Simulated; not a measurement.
# Spectral function of monolayer TeO₃

A single sheet of TeO₃, cut from the crystal (space group C2/m), with relaxed atoms (a = 5.167 Å in the plane). On the left, the states along lines of the zone; on the right, cuts at fixed wave vector, each scaled to its own maximum. Taken from an r²SCAN calculation by the program (a plane-wave cutoff of 500 eV and 6 × 6 × 1 k-points). Zero is the highest filled state on the path.

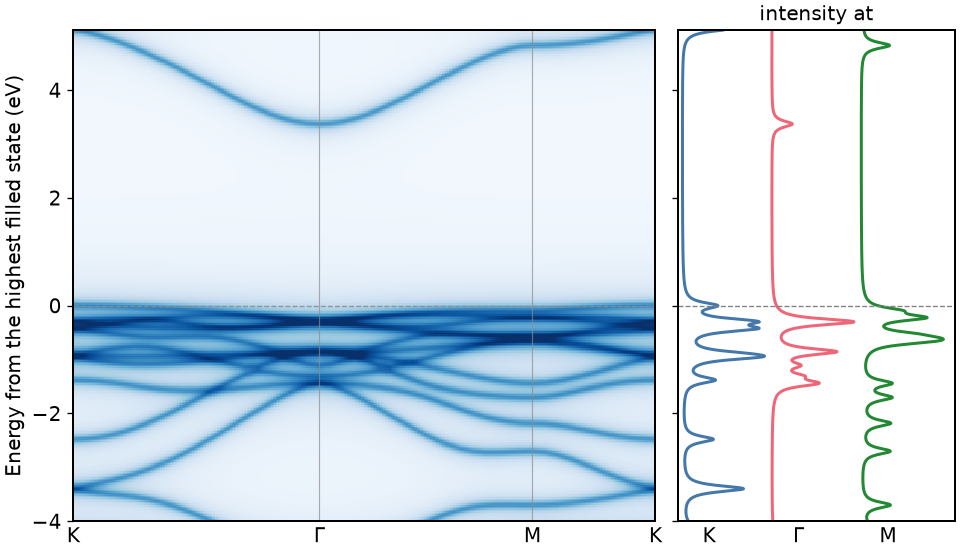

The highest filled state on the path lies at K, the lowest empty one at Γ: an indirect gap of 3.37 eV, with 3.66 eV for the smallest vertical step, between Γ and M, about 6 % of the way from Γ. Read downwards, the filled peaks at M begin at −0.22, −0.62, −1.44 and −1.70 eV.

For this picture levels are drawn 140 meV wide (full width at half height), and joined by number between the computed points, so a crossing can look like a narrow gap; dark means much weight. Kohn–Sham levels stand in for the energies that photoemission would measure, and matrix elements, which fade or hide some bands in a real spectrum, are left out. Photoemission itself sees only the part below zero. Whether TeO₃ takes this crystal structure at room conditions isn't tested here. Gaps from this functional are too small as a rule. Spin–orbit coupling is left out; a second run with it takes the gap on the mesh from 3.37 to 3.38 eV.

Cost of the run (SCF, states at listed k-points, fields at the nuclei and DOS, r2SCAN, TeO3, 8 atoms, k-mesh 6×6×1, cutoff 500 eV): 34 s of wall time on 4 threads of Arm Neoverse V1, shared host.
